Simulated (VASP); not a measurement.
# Band structure of PbF₂, by element

Fluorocronite (PbF₂) (space group Fm3̄m, No. 225); a = 5.859 Å. Computed with LDA in VASP (7 × 7 × 7 k-points). The size of the dots shows how much of each state lies on each element, as shares of the weight projected on atoms.

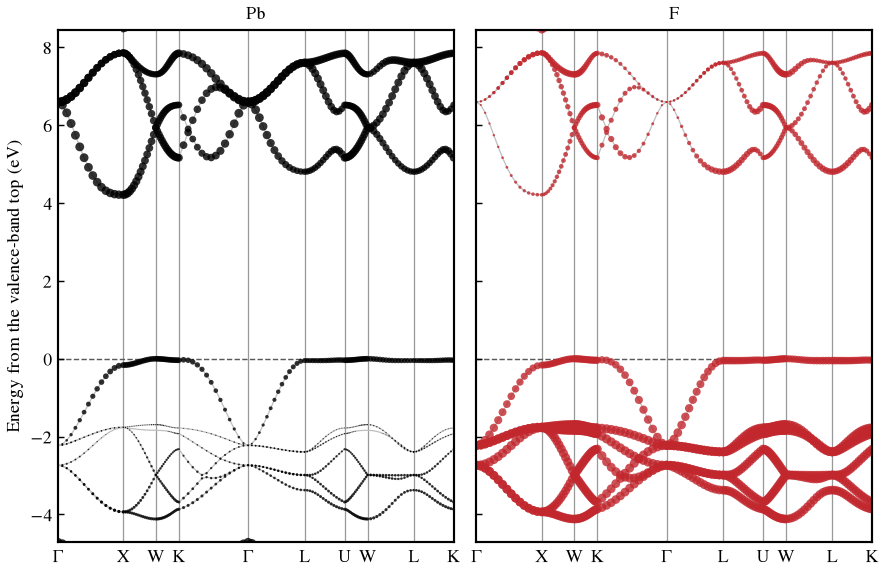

At the valence-band top, at W, 61 % of the weight lies on F and 39 % on Pb. At the conduction-band bottom, at X, 84 % of the weight lies on Pb and 16 % on F. Along this path the valence-band top lies at W and the conduction-band bottom at X. That makes an indirect gap of 4.21 eV. Vertical transitions start at 4.37 eV, at X. LDA as a rule gives too small a gap, so the measured one is probably larger. Spin–orbit coupling is left out; with Pb in the crystal it would split and shift some of these bands, gaps included.

Run time: 26 s on 4 MPI ranks of Intel Xeon Platinum 8259CL at 2.50GHz (Skylake/Cascade Lake), shared host (VASP, SCF and bands, LDA, PbF2, 3 atoms, k-mesh 7×7×7, cutoff 520 eV).
